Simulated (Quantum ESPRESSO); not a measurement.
# Constant-energy maps of trilayer graphene

Three sheets of graphene, cut from the crystal (space group R3̄m), with relaxed atoms (a = 2.456 Å in the plane). Each panel shows, at one energy, how strongly the states near the upper side of the sheet fill the zone, whose edge is drawn. Taken from a PBEsol calculation by Quantum ESPRESSO (a plane-wave cutoff of 544 eV and 18 × 18 × 1 k-points). Energies count from the Fermi level.

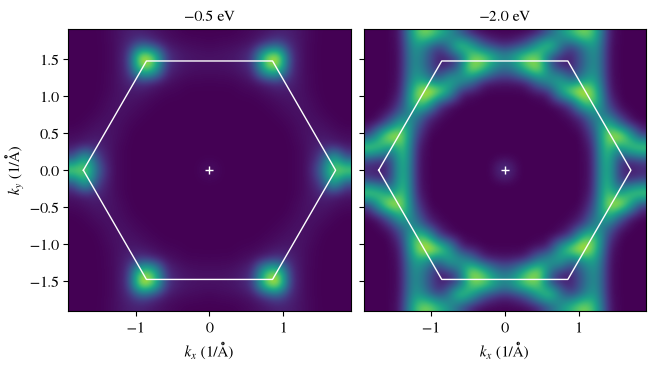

The weight is largest at a corner of the zone for −0.5 eV and 1.5 1/Å from Γ for −2.0 eV.

The maps come from a grid 0.15 1/Å apart, with levels 300 meV wide and colours smoothed between the points, so contours are blurred, and faint weight can be the tail of states at nearby energies. Bright means much weight, and each panel has its own colour scale. C itself normally takes another structure. Spin–orbit coupling is left out.

Measured cost of this study's runs, whether or not they are used above (Quantum ESPRESSO's pw.x, PBEsol, C, 6 atoms, cutoff 544.2 eV), all on 8 MPI ranks of Arm Neoverse V2, shared host:

| run | k-mesh | runs | wall time |
| --- | --- | --- | --- |
| SCF | 18×18×1 | 1 | 11 s |
| bands at fixed density | – | 2 | 6.5 to 19 s each |

Each time is that of one step. Some steps read the files of earlier runs, which need not all be listed here.

[This study's Quantum ESPRESSO runs used version 7.5.]
